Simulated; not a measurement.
**H₅NS₂Si: a spread of methods and bases**

Aim: run H₅NS₂Si under a spread of inputs, and see what each costs and gives.

Computed with an electronic-structure code, Gaussian basis. Level: the settings change from run to run.

### Step 1. The geometry

An earlier PBE0-D4 in a triple-zeta def2 set relaxation fixed the geometry.

SMILES `N[SiH2]SS`, 9 atoms, charge 0, spin multiplicity 1.

Atoms are counted from 1 here; the program's logs count them from 0.

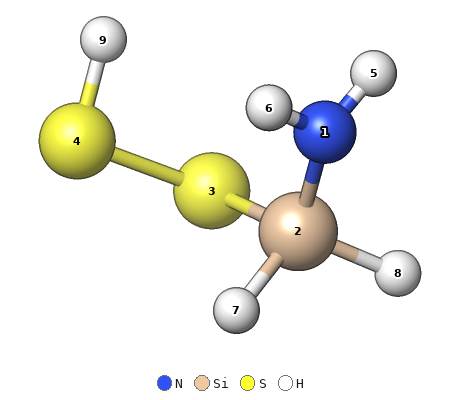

The structure; nitrogen blue, silicon light orange, sulfur yellow, hydrogen white; atoms are numbered from 1 in the order of the file.

Coordinates:

```
N    -0.1588    0.8536   -1.1365
Si    0.6455   -0.5365   -0.5596
S    -0.3073   -1.6109    1.0502
S    -0.2369   -0.0877    2.4425
H    -1.0443    0.7814   -1.6109
H    -0.0808    1.7198   -0.6286
H     1.9783   -0.1036   -0.0839
H     0.7110   -1.5510   -1.6424
H    -1.4181    0.4887    2.1521
```

### Step 2. CCSD/pcseg-2

File in.yaml:

```yaml
crystal:
  periodic: [false, false, false]
  atoms:
    - {symbol: N, position_ang: [-0.158807, 0.853599, -1.136510]}
    - {symbol: Si, position_ang: [0.645488, -0.536497, -0.559613]}
    - {symbol: S, position_ang: [-0.307328, -1.610918, 1.050205]}
    - {symbol: S, position_ang: [-0.236895, -0.087666, 2.442470]}
    - {symbol: H, position_ang: [-1.044310, 0.781362, -1.610901]}
    - {symbol: H, position_ang: [-0.080782, 1.719772, -0.628637]}
    - {symbol: H, position_ang: [1.978280, -0.103641, -0.083915]}
    - {symbol: H, position_ang: [0.711047, -1.550975, -1.642353]}
    - {symbol: H, position_ang: [-1.418093, 0.488665, 2.152052]}
basis:
  gaussian: {orbitals: pcseg-2}
hamiltonian: {xc: {name: HF}}
correlation: {method: ccsd}
```

The run is started by

```sh
$ dft run in.yaml --threads 2 --pin off --events-out ev --progress --plain --max-ram 4352MiB
```

Standard output:

```text
Functional definition: HF
  name "HF"
  cite "Fock, Z. Phys. 61, 126 (1930) doi:10.1007/BF01340294"
  parent pbe
  exchange = exact_x
  correlation = 0
1226 factors; integrals over basis functions are off by at most 1.0e-3 eV
mean field evaluation 1: about -31057.3444 eV, gradient 3.6e1 eV
mean field evaluation 2: about -31057.7299 eV, gradient 3.7e1 eV
mean field evaluation 4: about -31060.9193 eV, gradient 3.4e0 eV
mean field evaluation 8: about -31060.9794 eV, gradient 2.2e-1 eV
mean field evaluation 16: about -31057.3450 eV, gradient 3.6e1 eV
mean field -31060.97969512 eV, -1141.4699499075 hartree, gradient 8.3e-6 eV, S^2 0.000000; 0 other end points of the search recorded, 0 dependent functions left out
16 core orbitals not correlated: weight in the atoms' cores, before any rotation towards them, 1.000 or more for the frozen orbitals, at most 0.000 for the correlated occupied ones
reference -31060.97969512 eV, -1141.4699499075 hartree; 13, 13 occupied and 173, 173 virtual orbitals, 1226 factors
second order -18.16146749 eV of doubles, -0.00000000 eV of singles
cycle   1  -19.07357470 eV  change   -9.1e-1 eV  update   9.2e-2
cycle   2  -19.57743947 eV  change   -5.0e-1 eV  update   2.7e-2
cycle   3  -19.65235512 eV  change   -7.5e-2 eV  update   1.2e-2
cycle   4  -19.64535100 eV  change    7.0e-3 eV  update   2.9e-3
cycle   5  -19.64494782 eV  change    4.0e-4 eV  update   1.3e-3
cycle   6  -19.64494167 eV  change    6.1e-6 eV  update   4.4e-4
cycle   7  -19.64479186 eV  change    1.5e-4 eV  update   1.7e-4
cycle   8  -19.64481203 eV  change   -2.0e-5 eV  update   6.9e-5
cycle   9  -19.64482365 eV  change   -1.2e-5 eV  update   3.1e-5
Total energy: -31080.62451877 eV, -1142.1918838608 hartree
```

Wall time 26 s (2 threads of Arm Neoverse V2, shared host); peak memory 2.3 GiB.

T1 0.011.

### Step 3. PBE/6-31G

Options: atoms shaken by 0.08 Å.

File in.yaml:

```yaml
crystal:
  periodic: [false, false, false]
  atoms:
    - {symbol: N, position_ang: [-0.221367, 0.754310, -1.244107]}
    - {symbol: Si, position_ang: [0.670037, -0.536563, -0.533690]}
    - {symbol: S, position_ang: [-0.254363, -1.560035, 0.974641]}
    - {symbol: S, position_ang: [-0.298131, -0.141600, 2.229698]}
    - {symbol: H, position_ang: [-0.937008, 0.812910, -1.615403]}
    - {symbol: H, position_ang: [-0.027868, 1.856142, -0.532472]}
    - {symbol: H, position_ang: [1.871127, -0.004619, -0.108348]}
    - {symbol: H, position_ang: [0.641453, -1.575191, -1.666847]}
    - {symbol: H, position_ang: [-1.450517, 0.508159, 2.074281]}
basis:
  gaussian: {orbitals: 6-31G}
hamiltonian: {xc: {name: PBE}}
output: {forces: true}
```

Same command.

Standard output:

```text
Functional definition: PBE
  name "PBE"
  cite "Perdew, Burke & Ernzerhof, Phys. Rev. Lett. 77, 3865 (1996) doi:10.1103/PhysRevLett.77.3865"
  parent pbe
  parameter kappa = 0.804
  parameter beta = 0.06672455060314922
  exchange = pbe_x(kappa = kappa, mu = beta*pi^2/3)
  correlation = pbe_c(beta = beta)
717 factors; integrals over basis functions are off by at most 2.6e-4 eV
mean field evaluation 1: about -31086.5760 eV, gradient 6.6e1 eV
mean field evaluation 2: about -31015.8127 eV, gradient 1.3e2 eV
mean field evaluation 4: about -31095.6296 eV, gradient 1.6e1 eV
mean field evaluation 8: about -31096.3703 eV, gradient 1.4e-1 eV
mean field evaluation 16: about -31096.3573 eV, gradient 5.7e-5 eV
mean field -31096.35726339 eV, -1142.7700515616 hartree, gradient 5.7e-5 eV, S^2 0.000000; 0 other end points of the search recorded, 0 dependent functions left out
the calculation of the forces begins
reference -31096.35729810 eV, -1142.7700528372 hartree; 29, 29 occupied and 29, 29 virtual orbitals, 717 factors
Total energy: -31096.35729810 eV, -1142.7700528372 hartree
Atom 0 at    -0.221367     0.754310    -1.244107 Å, force    17.338984     4.372247    11.975274 eV/Å
Atom 1 at     0.670037    -0.536563    -0.533690 Å, force    -0.471503    -0.730358    -4.927079 eV/Å
Atom 2 at    -0.254363    -1.560035     0.974641 Å, force    -1.576753    -8.471057    -2.967378 eV/Å
Atom 3 at    -0.298131    -0.141600     2.229698 Å, force     1.275627     6.073457     7.233168 eV/Å
Atom 4 at    -0.937008     0.812910    -1.615403 Å, force   -16.990509     1.167852    -9.121817 eV/Å
Atom 5 at    -0.027868     1.856142    -0.532472 Å, force    -0.815630    -4.121946    -2.945432 eV/Å
Atom 6 at     1.871127    -0.004619    -0.108348 Å, force     2.395427     0.985965     0.859964 eV/Å
Atom 7 at     0.641453    -1.575191    -1.666847 Å, force     0.407992     0.064449     0.308854 eV/Å
Atom 8 at    -1.450517     0.508159     2.074281 Å, force    -1.563633     0.659391    -0.415554 eV/Å
Dipole moment:    -0.239220     0.465763    -0.213403 e Å
```

Wall time 1.2 s (2 threads of Arm Neoverse V2, shared host).

Largest force 21.521 eV/Å, dipole 2.72 D.

### Step 4. RPA/def2-mTZVP

This run has multiplicity 3, coordinates scaled by 0.96, density fitting with cc-pVTZ-jkfit, a point charge of 2.00 e beside it, high accuracy.

File in.yaml:

```yaml
crystal:
  periodic: [false, false, false]
  atoms:
    - {symbol: N, position_ang: [-0.152454, 0.819455, -1.091049]}
    - {symbol: Si, position_ang: [0.619668, -0.515037, -0.537229]}
    - {symbol: S, position_ang: [-0.295035, -1.546481, 1.008197]}
    - {symbol: S, position_ang: [-0.227419, -0.084160, 2.344771]}
    - {symbol: H, position_ang: [-1.002537, 0.750107, -1.546465]}
    - {symbol: H, position_ang: [-0.077551, 1.650981, -0.603491]}
    - {symbol: H, position_ang: [1.899149, -0.099495, -0.080558]}
    - {symbol: H, position_ang: [0.682605, -1.488936, -1.576659]}
    - {symbol: H, position_ang: [-1.361369, 0.469118, 2.065970]}
basis:
  gaussian: {orbitals: def2-mTZVP, fitting: {mean_field: cc-pVTZ-jkfit}, point_charges: [{charge: 2.00, position_ang: [6.849, -0.872, 0.137]}]}
magnetization: {spin_polarized: true, initial_magnetization: 2}
hamiltonian: {xc: {name: HF}}
correlation: {method: rpa}
accuracy: high
```

The command is unchanged.

Standard output:

```text
Functional definition: HF
  name "HF"
  cite "Fock, Z. Phys. 61, 126 (1930) doi:10.1007/BF01340294"
  parent pbe
  exchange = exact_x
  correlation = 0
592 factors; integrals over basis functions are off by at most 1.6e-1 eV
mean field evaluation 1: about -31050.7112 eV, gradient 2.7e1 eV
mean field evaluation 2: about -31053.7165 eV, gradient 1.5e1 eV
mean field evaluation 4: about -31054.9935 eV, gradient 1.4e0 eV
mean field evaluation 8: about -31055.1248 eV, gradient 1.5e-2 eV
mean field evaluation 16: about -31054.4088 eV, gradient 4.0e0 eV
mean field evaluation 32: about -31055.1150 eV, gradient 8.5e-1 eV
mean field -31055.12477279 eV, -1141.2547854804 hartree, gradient 2.5e-8 eV, S^2 2.026488; 5 other end points of the search recorded, 0 dependent functions left out
16 core orbitals not correlated: weight in the atoms' cores, before any rotation towards them, 1.000 or more for the frozen orbitals, at most 0.000 for the correlated occupied ones
reference -31055.12477279 eV, -1141.2547854804 hartree; 14, 12 occupied and 70, 72 virtual orbitals, 592 factors
Total energy: -31071.14004951 eV, -1141.8433360444 hartree
```

Run time: 4.2 s. Hardware: 2 threads of Arm Neoverse V2, shared host.

⟨S²⟩ 2.026.

### Step 5. RPBE/pcseg-2

Options: D3(BJ) with three-body dispersion.

File in.yaml:

```yaml
crystal:
  periodic: [false, false, false]
  atoms:
    - {symbol: N, position_ang: [-0.158807, 0.853599, -1.136510]}
    - {symbol: Si, position_ang: [0.645488, -0.536497, -0.559613]}
    - {symbol: S, position_ang: [-0.307328, -1.610918, 1.050205]}
    - {symbol: S, position_ang: [-0.236895, -0.087666, 2.442470]}
    - {symbol: H, position_ang: [-1.044310, 0.781362, -1.610901]}
    - {symbol: H, position_ang: [-0.080782, 1.719772, -0.628637]}
    - {symbol: H, position_ang: [1.978280, -0.103641, -0.083915]}
    - {symbol: H, position_ang: [0.711047, -1.550975, -1.642353]}
    - {symbol: H, position_ang: [-1.418093, 0.488665, 2.152052]}
basis:
  gaussian: {orbitals: pcseg-2}
hamiltonian: {xc: {name: RPBE}, dispersion: d3bjatm}
```

The command is unchanged.

Standard output:

```text
Functional definition: RPBE
  name "RPBE"
  cite "Hammer, Hansen & Nørskov, Phys. Rev. B 59, 7413 (1999) doi:10.1103/PhysRevB.59.7413"
  cite "Perdew, Burke & Ernzerhof, Phys. Rev. Lett. 77, 3865 (1996) doi:10.1103/PhysRevLett.77.3865"
  parameter kappa = 0.804
  parameter beta = 0.06672455060314922
  exchange = rpbe_x(kappa = kappa, mu = beta*pi^2/3)
  correlation = pbe_c(beta = beta)
1170 factors; their error is unknown
mean field evaluation 1: about -31111.2732 eV, gradient 7.0e1 eV
mean field evaluation 2: about -31041.0718 eV, gradient 1.4e2 eV
mean field evaluation 4: about -31120.1298 eV, gradient 1.9e1 eV
mean field evaluation 8: about -31121.0158 eV, gradient 3.1e-1 eV
mean field evaluation 16: about -31120.9674 eV, gradient 3.3e-4 eV
mean field -31120.96738139 eV, -1143.6744567166 hartree, gradient 8.2e-5 eV, S^2 0.000000; 0 other end points of the search recorded, 0 dependent functions left out
reference -31120.96743118 eV, -1143.6744585464 hartree; 29, 29 occupied and 173, 173 virtual orbitals, 1170 factors
Total energy: -31122.52431963 eV, -1143.7316731419 hartree
```

Run time: 2.4 s. Hardware: 2 threads of Arm Neoverse V2, shared host.

### Step 6. HSE06/x2c-TZVPPall

This run has the search for lower states set to light.

Changes to in.yaml since step 5:

```diff
@@ -13,3 +13,4 @@
 basis:
-  gaussian: {orbitals: pcseg-2}
-hamiltonian: {xc: {name: RPBE}, dispersion: d3bjatm}
+  gaussian: {orbitals: x2c-TZVPPall}
+hamiltonian: {xc: {name: HSE06}}
+scf: {lower_state_search: light}
```

The command is unchanged.

Standard output:

```text
Functional definition: HSE06
  name "HSE06"
  cite "Heyd, Scuseria & Ernzerhof, J. Chem. Phys. 118, 8207 (2003) doi:10.1063/1.1564060"
  cite "Krukau, Vydrov, Izmaylov & Scuseria, J. Chem. Phys. 125, 224106 (2006) doi:10.1063/1.2404663"
  cite "Heyd & Scuseria, J. Chem. Phys. 120, 7274 (2004) doi:10.1063/1.1668634"
  cite "Ernzerhof & Perdew, J. Chem. Phys. 109, 3313 (1998) doi:10.1063/1.476928"
  cite "Perdew, Burke & Ernzerhof, Phys. Rev. Lett. 77, 3865 (1996) doi:10.1103/PhysRevLett.77.3865"
  parent pbe
  parameter a = 0.25
  parameter omega = 0.11/bohr
  # The whole range is PBE's own exchange, as in plane waves. The composition of these papers is wPBEh.
  exchange = pbe_x - a*pbe_x_sr(omega) + a*exact_x_sr(omega)
  correlation = pbe_c
1366 factors; their error is unknown
107 factors; integrals over basis functions are off by at most 5.4e-7 eV
mean field evaluation 1: about -31180.0151 eV, gradient 5.9e1 eV
mean field evaluation 2: about -31167.0785 eV, gradient 9.0e1 eV
mean field evaluation 4: about -31186.4024 eV, gradient 5.2e0 eV
mean field evaluation 8: about -31186.4756 eV, gradient 1.4e-1 eV
mean field evaluation 16: about -31186.5377 eV, gradient 2.2e-4 eV
mean field -31186.53771461 eV, -1146.0841220173 hartree, gradient 1.3e-5 eV, S^2 0.000000; 0 other end points of the search recorded, 0 dependent functions left out
reference -31186.53775456 eV, -1146.0841234857 hartree; 29, 29 occupied and 198, 198 virtual orbitals, 1366 factors
Total energy: -31186.53775456 eV, -1146.0841234857 hartree
Relativity: scalar
```

Run time: 4.4 s. Hardware: 2 threads of Arm Neoverse V2, shared host; peak memory 0.48 GiB.

(Continued in part 2 of 2.)
